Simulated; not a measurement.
# GdCl₃ seen along its three axes

GdCl₃ (space group P6₃/m, No. 176); a = 7.163 Å and c = 4.046 Å. Cell and atoms were relaxed with PBEsol with D3(BJ) dispersion.

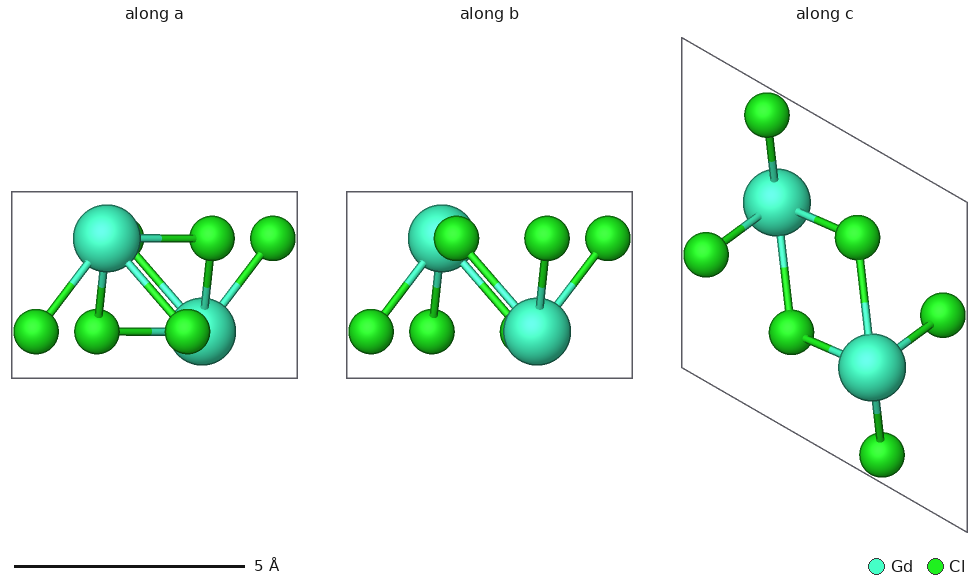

Down c the outline of the cell is a rhombus with angles of 60° and 120°, 7.16 Å on a side. The other two views show the cell's height c = 4.05 Å.

The run (cell relaxation, PBEsol+D3(BJ), spin-polarised, GdCl3, 8 atoms, k-mesh 3×3×6, cutoff 420 eV) took 38 s on 4 threads of Arm Neoverse V2, shared host.
